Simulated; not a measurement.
# TiHCl (triplet): from Hartree-Fock to the top rungs, def2-SVP

How much of the correlation energy of TiHCl (triplet) does each wave-function method recover here?

Computed with an electronic-structure code, Gaussian basis. Level: def2-SVP, core rule «outside noble gas», up to 14 orbitals frozen.

The runs, in order: UHF; CCSD(T) on ROHF; CCSD(T) on UHF; CISD; CCSDT(Q) on ROHF; CCSDT(Q) on UHF.

9 further runs of the same task are left out: 5 for a known fault of the program, 4 set aside as unsound or not needed.

## Step 1: The geometry

The geometry is a PBE0/def2-TZVP stationary point (not a proven minimum) of the parent state, kept for this charge and spin.

3 atoms, charge 0, spin multiplicity 3.

Atoms are counted from 1 here; the program's logs count them from 0.

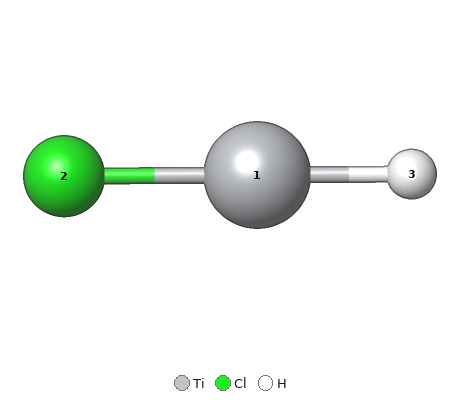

The geometry (titanium light grey, chlorine green, hydrogen white); atoms are numbered from 1 in the order of the file.

In the tables R marks a restricted open-shell determinant and U an unrestricted one; energies count from the table's Hartree-Fock row.

## Step 2: UHF

in.yaml

```yaml
crystal:
  periodic: [false, false, false]
  atoms:
    - {symbol: Ti, position_ang: [0.000000, 0.000000, -0.152833]}
    - {symbol: Cl, position_ang: [0.000000, 0.000000, 2.127267]}
    - {symbol: H, position_ang: [0.000000, 0.000000, -1.974433]}
basis:
  gaussian: {orbitals: def2-SVP}
magnetization: {spin_polarized: true, initial_magnetization: 2}
hamiltonian: {xc: hf}
output: {orbitals: {seedname: orbitals}}
```

Run with:

```
> dft run in.yaml --threads 1 --pin off --events-out ev --progress --plain --max-ram 2560MiB --backend cpu
```

The program printed:

```text
Functional definition: HF
  name "HF"
  cite "Fock, Z. Phys. 61, 126 (1930) doi:10.1007/BF01340294"
  parent pbe
  exchange = exact_x
  correlation = 0
561 factors; integrals over basis functions are off by at most 1.7e-3 eV
mean field evaluation 1: about -35595.5276 eV, gradient 1.9e1 eV
mean field evaluation 2: about -35595.6118 eV, gradient 1.9e1 eV
mean field evaluation 4: about -35599.3400 eV, gradient 3.1e0 eV
mean field evaluation 8: about -35599.8511 eV, gradient 1.4e0 eV
mean field evaluation 16: about -35600.6704 eV, gradient 1.1e-3 eV
mean field evaluation 32: about -35600.7278 eV, gradient 3.2e-1 eV
mean field evaluation 64: about -35599.4374 eV, gradient 1.3e1 eV
mean field evaluation 96: about -35600.2125 eV, gradient 6.0e-1 eV
mean field evaluation 128: about -35600.6625 eV, gradient 6.4e0 eV
mean field evaluation 160: about -35600.1602 eV, gradient 1.6e0 eV
mean field evaluation 192: about -35600.4976 eV, gradient 1.4e-5 eV
mean field evaluation 224: about -35599.5895 eV, gradient 1.4e0 eV
mean field evaluation 256: about -35599.4889 eV, gradient 1.1e0 eV
mean field evaluation 288: about -35595.6032 eV, gradient 2.2e0 eV
mean field -35600.82172060 eV, -1308.3060671284 hartree, gradient 3.8e-6 eV, S^2 2.021825; 11 other end points of the search recorded, 0 dependent functions left out
reference -35600.82172060 eV, -1308.3060671284 hartree; 21, 19 occupied and 33, 35 virtual orbitals, 561 factors
Total energy: -35600.82172060 eV, -1308.3060671284 hartree
```

Run time: 5.5 s. Hardware: 1 thread of AMD EPYC 7R13, shared host.

From the report: ⟨S²⟩ of the determinant 2.022 (pure triplet: 2.00).

## Step 3: CCSD(T) on ROHF

Edit in.yaml of step 2 so:

```diff
@@ -8,4 +8,3 @@
   gaussian: {orbitals: def2-SVP}
-magnetization: {spin_polarized: true, initial_magnetization: 2}
-hamiltonian: {xc: hf}
-output: {orbitals: {seedname: orbitals}}
+magnetization: {spin_polarized: false, initial_magnetization: 2}
+correlation: {method: ccsd_t, electrons: outside_noble_gas}
```

The command is unchanged.

The program printed:

```text
Functional definition: HF
  name "HF"
  cite "Fock, Z. Phys. 61, 126 (1930) doi:10.1007/BF01340294"
  parent pbe
  exchange = exact_x
  correlation = 0
561 factors; integrals over basis functions are off by at most 1.7e-3 eV
mean field evaluation 1: about -35595.3874 eV, gradient 2.3e1 eV
mean field evaluation 2: about -35595.4716 eV, gradient 2.3e1 eV
mean field evaluation 4: about -35599.2946 eV, gradient 3.5e0 eV
mean field evaluation 8: about -35599.9110 eV, gradient 1.7e0 eV
mean field evaluation 16: about -35600.5808 eV, gradient 1.3e-2 eV
mean field evaluation 32: about -35600.6392 eV, gradient 1.1e-1 eV
mean field evaluation 64: about -35600.3847 eV, gradient 2.0e0 eV
mean field evaluation 96: about -35600.4133 eV, gradient 1.8e-3 eV
mean field evaluation 128: about -35600.1500 eV, gradient 1.2e-6 eV
mean field evaluation 160: about -35600.6409 eV, gradient 8.4e-1 eV
mean field evaluation 192: about -35600.4320 eV, gradient 1.8e0 eV
mean field evaluation 224: about -35600.6345 eV, gradient 2.0e-1 eV
mean field evaluation 256: about -35600.5742 eV, gradient 4.9e-1 eV
mean field evaluation 288: about -35600.6390 eV, gradient 5.5e-1 eV
mean field evaluation 320: about -35600.5808 eV, gradient 4.5e-3 eV
mean field evaluation 352: about -35600.4133 eV, gradient 6.4e-3 eV
mean field evaluation 384: about -35600.1499 eV, gradient 1.8e-1 eV
mean field evaluation 416: about -35596.6979 eV, gradient 7.4e0 eV
mean field evaluation 448: about -35598.5046 eV, gradient 1.3e1 eV
mean field evaluation 480: about -35600.1853 eV, gradient 8.3e0 eV
mean field evaluation 512: about -35600.5808 eV, gradient 4.8e-4 eV
mean field evaluation 544: about -35600.1306 eV, gradient 4.5e-1 eV
mean field evaluation 576: about -35600.6885 eV, gradient 8.8e-3 eV
mean field evaluation 608: about -35595.4529 eV, gradient 6.6e-2 eV
mean field evaluation 640: about -35595.1553 eV, gradient 4.6e-1 eV
mean field evaluation 672: about -35595.1810 eV, gradient 7.4e-3 eV
mean field evaluation 704: about -35596.3142 eV, gradient 6.6e-3 eV
mean field evaluation 736: about -35595.6764 eV, gradient 1.9e0 eV
mean field evaluation 768: about -35594.5911 eV, gradient 1.4e-2 eV
mean field evaluation 800: about -35594.5912 eV, gradient 3.9e-3 eV
mean field evaluation 832: about -35593.4874 eV, gradient 2.2e-2 eV
mean field evaluation 864: about -35593.4873 eV, gradient 6.9e-4 eV
mean field evaluation 896: about -35600.5196 eV, gradient 4.2e0 eV
mean field evaluation 928: about -35600.4133 eV, gradient 6.7e-2 eV
mean field evaluation 960: about -35600.1372 eV, gradient 2.0e0 eV
mean field evaluation 992: about -35600.4826 eV, gradient 1.3e0 eV
mean field evaluation 1024: about -35595.4813 eV, gradient 1.8e0 eV
mean field evaluation 1056: about -35593.1635 eV, gradient 1.3e1 eV
mean field evaluation 1088: about -35593.6155 eV, gradient 3.7e0 eV
mean field evaluation 1120: about -35596.0340 eV, gradient 1.2e1 eV
mean field evaluation 1152: about -35600.4133 eV, gradient 2.8e-4 eV
mean field evaluation 1184: about -35599.7840 eV, gradient 3.6e-4 eV
mean field evaluation 1216: about -35593.5896 eV, gradient 2.8e0 eV
mean field evaluation 1248: about -35600.5640 eV, gradient 2.7e0 eV
mean field evaluation 1280: about -35599.7840 eV, gradient 4.2e-3 eV
mean field evaluation 1312: about -35595.5768 eV, gradient 1.6e0 eV
mean field evaluation 1344: about -35593.6929 eV, gradient 9.3e0 eV
mean field evaluation 1376: about -35600.4155 eV, gradient 1.1e-1 eV
mean field evaluation 1408: about -35595.4385 eV, gradient 1.2e0 eV
mean field -35600.68849155 eV, -1308.3011710510 hartree, gradient 2.2e-6 eV, S^2 2.000000; 26 other end points of the search recorded, 0 dependent functions left out
mean field evaluation 1440: about -35599.7837 eV, gradient 1.3e0 eV
mean field evaluation 1472: about -35600.8216 eV, gradient 1.0e-1 eV
mean field evaluation 1504: about -35595.6101 eV, gradient 1.9e1 eV
mean field evaluation 1536: about -35600.6704 eV, gradient 1.0e-2 eV
determinant -35600.68849155 eV, -1308.3011710510 hartree, with singles and doubles -35606.26829376 eV, -1308.5062250004 hartree
determinant -35600.64601285 eV, -1308.2996099877 hartree, with singles and doubles -35606.03631664 eV, -1308.4976999981 hartree
determinant -35600.58077892 eV, -1308.2972126851 hartree, with singles and doubles -35605.99402889 eV, -1308.4961459520 hartree
determinant -35600.41334871 eV, -1308.2910597382 hartree, with singles and doubles -35605.89728327 eV, -1308.4925906162 hartree
determinant -35600.14995407 eV, -1308.2813801637 hartree, with singles and doubles -35605.72272431 eV, -1308.4861756927 hartree
determinant -35599.78403060 eV, -1308.2679327243 hartree, with singles and doubles -35605.31619749 eV, -1308.4712361075 hartree
determinant -35599.21866808 eV, -1308.2471560349 hartree, with singles and doubles -35605.00394668 eV, -1308.4597611020 hartree
determinant -35600.68849155 eV, -1308.3011710510 hartree, with singles and doubles -35606.27097939 eV, -1308.5063236952 hartree
determinant -35600.64601285 eV, -1308.2996099877 hartree, with singles and doubles -35606.04143701 eV, -1308.4978881683 hartree
determinant -35600.58077892 eV, -1308.2972126851 hartree, with singles and doubles -35606.00836336 eV, -1308.4966727341 hartree
determinant -35600.41334871 eV, -1308.2910597382 hartree, with singles and doubles -35605.97169443 eV, -1308.4953251758 hartree
determinant -35600.14995407 eV, -1308.2813801637 hartree, with singles and doubles -35605.85294372 eV, -1308.4909611678 hartree
14 core orbitals not correlated: weight in the atoms' cores, before any rotation towards them, 0.998 or more for the frozen orbitals, at most 0.001 for the correlated occupied ones
reference -35600.68849155 eV, -1308.3011710510 hartree; 7, 5 occupied and 33, 35 virtual orbitals, 561 factors
second order -4.85542201 eV of doubles, -0.03129364 eV of singles
cycle   1  -5.58248958 eV  change   -1.7e-6 eV  update   3.1e-6
perturbative correction -0.11675782 eV, -0.0042907709 hartree
Total energy: -35606.38773895 eV, -1308.5106145300 hartree
```

Run time: 27 s. Hardware: 1 thread of AMD EPYC 7R13, shared host.

From the report: correlation -5.6992 eV; T1 0.027; largest double amplitude 0.04.

## Step 4: CCSD(T) on UHF

Edit in.yaml of step 3 so:

```diff
@@ -8,3 +8,3 @@
   gaussian: {orbitals: def2-SVP}
-magnetization: {spin_polarized: false, initial_magnetization: 2}
+magnetization: {spin_polarized: true, initial_magnetization: 2}
 correlation: {method: ccsd_t, electrons: outside_noble_gas}
```

Same command.

The program printed:

```text
Functional definition: HF
  name "HF"
  cite "Fock, Z. Phys. 61, 126 (1930) doi:10.1007/BF01340294"
  parent pbe
  exchange = exact_x
  correlation = 0
561 factors; integrals over basis functions are off by at most 1.7e-3 eV
mean field evaluation 1: about -35595.5276 eV, gradient 1.9e1 eV
mean field evaluation 2: about -35595.6118 eV, gradient 1.9e1 eV
mean field evaluation 4: about -35599.3400 eV, gradient 3.1e0 eV
mean field evaluation 8: about -35599.8511 eV, gradient 1.4e0 eV
mean field evaluation 16: about -35600.6704 eV, gradient 1.1e-3 eV
mean field evaluation 32: about -35600.7277 eV, gradient 1.1e-1 eV
mean field evaluation 64: about -35599.3355 eV, gradient 4.1e-3 eV
mean field evaluation 96: about -35600.8217 eV, gradient 1.9e-3 eV
mean field evaluation 128: about -35600.6605 eV, gradient 3.5e-1 eV
mean field evaluation 160: about -35600.4973 eV, gradient 1.7e-1 eV
mean field evaluation 192: about -35600.8217 eV, gradient 2.3e-6 eV
mean field evaluation 224: about -35600.7207 eV, gradient 6.2e-2 eV
mean field evaluation 256: about -35600.7496 eV, gradient 2.4e-1 eV
mean field evaluation 288: about -35598.6227 eV, gradient 1.5e1 eV
mean field evaluation 320: about -35600.6681 eV, gradient 5.5e-1 eV
mean field evaluation 352: about -35600.6567 eV, gradient 4.0e0 eV
mean field evaluation 384: about -35600.2193 eV, gradient 3.4e-3 eV
mean field evaluation 416: about -35600.4976 eV, gradient 1.0e-2 eV
mean field evaluation 448: about -35600.4804 eV, gradient 6.3e-1 eV
mean field evaluation 480: about -35600.5675 eV, gradient 1.3e0 eV
mean field evaluation 512: about -35594.5177 eV, gradient 1.2e1 eV
mean field evaluation 544: about -35600.6213 eV, gradient 5.5e-1 eV
mean field evaluation 576: about -35600.4974 eV, gradient 6.3e-2 eV
mean field evaluation 608: about -35599.8764 eV, gradient 1.6e-2 eV
mean field evaluation 640: about -35600.8217 eV, gradient 5.2e-3 eV
mean field evaluation 672: about -35596.5596 eV, gradient 1.2e0 eV
mean field evaluation 704: about -35596.4481 eV, gradient 2.8e0 eV
mean field evaluation 736: about -35596.5312 eV, gradient 2.0e-1 eV
mean field evaluation 768: about -35596.5334 eV, gradient 7.8e-2 eV
mean field evaluation 800: about -35597.4483 eV, gradient 6.9e0 eV
mean field evaluation 832: about -35596.2607 eV, gradient 4.6e-3 eV
mean field evaluation 864: about -35591.1595 eV, gradient 2.0e1 eV
mean field evaluation 896: about -35600.3391 eV, gradient 4.9e-1 eV
mean field evaluation 928: about -35600.3910 eV, gradient 1.2e0 eV
mean field evaluation 960: about -35599.8764 eV, gradient 1.1e-2 eV
mean field evaluation 992: about -35600.7474 eV, gradient 2.0e0 eV
mean field evaluation 1024: about -35599.3355 eV, gradient 6.3e-4 eV
mean field evaluation 1056: about -35600.8217 eV, gradient 3.8e-3 eV
mean field evaluation 1088: about -35600.4303 eV, gradient 1.4e0 eV
mean field evaluation 1120: about -35598.1107 eV, gradient 9.7e0 eV
mean field evaluation 1152: about -35600.6705 eV, gradient 6.3e-4 eV
mean field evaluation 1184: about -35599.8764 eV, gradient 2.3e-2 eV
mean field evaluation 1216: about -35600.8194 eV, gradient 3.7e-1 eV
mean field evaluation 1248: about -35591.0760 eV, gradient 1.6e1 eV
mean field evaluation 1280: about -35600.6705 eV, gradient 8.2e-4 eV
mean field evaluation 1312: about -35600.2193 eV, gradient 6.1e-4 eV
mean field evaluation 1344: about -35600.8217 eV, gradient 1.1e-3 eV
mean field evaluation 1376: about -35600.6705 eV, gradient 4.2e-3 eV
mean field evaluation 1408: about -35599.5638 eV, gradient 1.7e0 eV
mean field -35600.82172060 eV, -1308.3060671284 hartree, gradient 2.1e-6 eV, S^2 2.021825; 23 other end points of the search recorded, 0 dependent functions left out
determinant -35600.82172060 eV, -1308.3060671284 hartree, with singles and doubles -35606.32457889 eV, -1308.5082934407 hartree
determinant -35600.72870257 eV, -1308.3026487788 hartree, with singles and doubles -35606.10191885 eV, -1308.5001108350 hartree
determinant -35600.67045146 eV, -1308.3005080902 hartree, with singles and doubles -35606.06025782 eV, -1308.4985798204 hartree
determinant -35600.49759819 eV, -1308.2941558494 hartree, with singles and doubles -35605.96025433 eV, -1308.4949047598 hartree
determinant -35600.21927268 eV, -1308.2839275758 hartree, with singles and doubles -35605.77668713 eV, -1308.4881587896 hartree
determinant -35599.87644073 eV, -1308.2713287338 hartree, with singles and doubles -35605.38155632 eV, -1308.4736380005 hartree
determinant -35599.33553554 eV, -1308.2514508346 hartree, with singles and doubles -35605.05196948 eV, -1308.4615259075 hartree
determinant -35600.82172060 eV, -1308.3060671284 hartree, with singles and doubles -35606.32712563 eV, -1308.5083870315 hartree
determinant -35600.72870257 eV, -1308.3026487788 hartree, with singles and doubles -35606.10595832 eV, -1308.5002592829 hartree
determinant -35600.67045146 eV, -1308.3005080902 hartree, with singles and doubles -35606.06991013 eV, -1308.4989345364 hartree
determinant -35600.49759819 eV, -1308.2941558494 hartree, with singles and doubles -35606.02047116 eV, -1308.4971176876 hartree
determinant -35600.21927268 eV, -1308.2839275758 hartree, with singles and doubles -35605.88443574 eV, -1308.4921184781 hartree
14 core orbitals not correlated: weight in the atoms' cores, before any rotation towards them, 0.998 or more for the frozen orbitals, at most 0.001 for the correlated occupied ones
reference -35600.82172060 eV, -1308.3060671284 hartree; 7, 5 occupied and 33, 35 virtual orbitals, 561 factors
second order -4.82769658 eV of doubles, -0.00000000 eV of singles
cycle   1  -5.50540688 eV  change   -1.8e-6 eV  update   3.0e-6
perturbative correction -0.11617864 eV, -0.0042694863 hartree
Total energy: -35606.44330612 eV, -1308.5126565856 hartree
```

Wall time 38 s (1 thread of AMD EPYC 7R13, shared host).

From the report: ⟨S²⟩ of the determinant 2.022 (pure triplet: 2.00); correlation -5.6216 eV; T1 0.021; largest double amplitude 0.04.

## Step 5: CISD

Edit in.yaml of step 4 so:

```diff
@@ -8,3 +8,3 @@
   gaussian: {orbitals: def2-SVP}
-magnetization: {spin_polarized: true, initial_magnetization: 2}
-correlation: {method: ccsd_t, electrons: outside_noble_gas}
+magnetization: {spin_polarized: false, initial_magnetization: 2}
+correlation: {active_space: {ras: {orbitals: [5, 2, 33], electrons: 12, max_holes: 2, max_particles: 2}, fixed_orbitals: true}}
```

The command is unchanged.

The program printed:

```text
Functional definition: HF
  name "HF"
  cite "Fock, Z. Phys. 61, 126 (1930) doi:10.1007/BF01340294"
  parent pbe
  exchange = exact_x
  correlation = 0
561 factors; integrals over basis functions are off by at most 1.7e-3 eV
mean field evaluation 1: about -35595.3874 eV, gradient 2.3e1 eV
mean field evaluation 2: about -35595.4716 eV, gradient 2.3e1 eV
mean field evaluation 4: about -35599.2946 eV, gradient 3.5e0 eV
mean field evaluation 8: about -35599.9110 eV, gradient 1.7e0 eV
mean field evaluation 16: about -35600.5808 eV, gradient 1.3e-2 eV
mean field evaluation 32: about -35600.6392 eV, gradient 1.1e-1 eV
mean field evaluation 64: about -35600.4133 eV, gradient 7.3e-4 eV
mean field evaluation 96: about -35600.1500 eV, gradient 1.0e-6 eV
mean field evaluation 128: about -35600.6420 eV, gradient 8.4e-1 eV
mean field evaluation 160: about -35599.8103 eV, gradient 5.0e-1 eV
mean field evaluation 192: about -35600.5856 eV, gradient 3.6e0 eV
mean field evaluation 224: about -35600.5848 eV, gradient 4.6e-1 eV
mean field evaluation 256: about -35600.5045 eV, gradient 4.6e0 eV
mean field evaluation 288: about -35600.5796 eV, gradient 4.6e-1 eV
mean field evaluation 320: about -35600.5807 eV, gradient 6.2e-2 eV
mean field -35600.68849155 eV, -1308.3011710510 hartree, gradient 2.2e-6 eV, S^2 2.000000; 25 other end points of the search recorded, 0 dependent functions left out
reference -35600.68849155 eV, -1308.3011710510 hartree; 21, 19 occupied and 33, 35 virtual orbitals, 561 factors
state -35605.89573062 eV, -1308.4925335573 hartree
Total energy: -35605.89573062 eV, -1308.4925335573 hartree
```

Wall time 8.5 s (1 thread of AMD EPYC 7R13, shared host).

From the report: 62,908 determinants.

[end of part 1 of 2]
